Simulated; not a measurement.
# Counting the atoms in a cell of RbHO

RbHO (space group Cmc2₁, No. 36); a = 4.111 Å, b = 10.597 Å and c = 4.161 Å. Cell and atoms were relaxed with PBEsol.

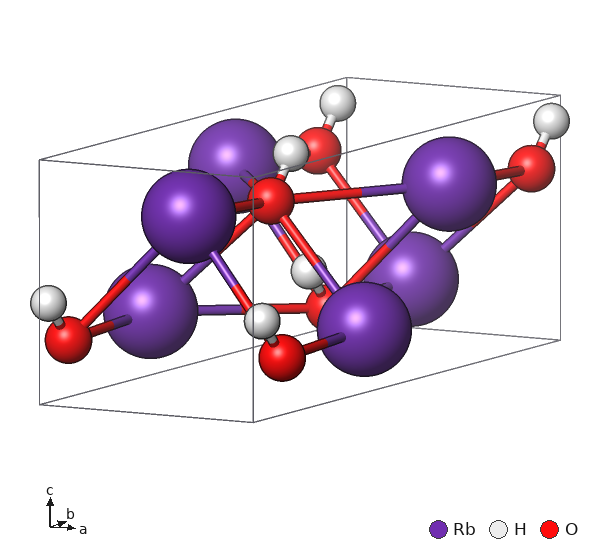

The picture shows more atoms than one cell owns: a corner is shared by eight cells, an edge by four and a face by two. That gives:

| element | place | drawn | share of each | atoms |
| --- | --- | --- | --- | --- |
| Rb | on a face | 4 | 1/2 | 2 |
| Rb | inside | 2 | 1 | 2 |
| H | on a face | 4 | 1/2 | 2 |
| H | inside | 2 | 1 | 2 |
| O | on a face | 4 | 1/2 | 2 |
| O | inside | 2 | 1 | 2 |

So the cell holds 4 Rb, 4 H and 4 O, which is four formula units of RbHO.

Its volume is 181.27 Å³ and the atoms in it weigh 409.90 u, so the density is 409.90 × 1.6605 / 181.27 = 3.75 g/cm³.

The structure is taken as given: this run doesn't tell whether it is the form that the compound takes at room conditions.

Run time: 3.1 min on 1 thread of Arm Neoverse N1, shared host (cell relaxation, PBEsol, RbHO, 6 atoms, k-mesh 7×7×6, cutoff 420 eV).
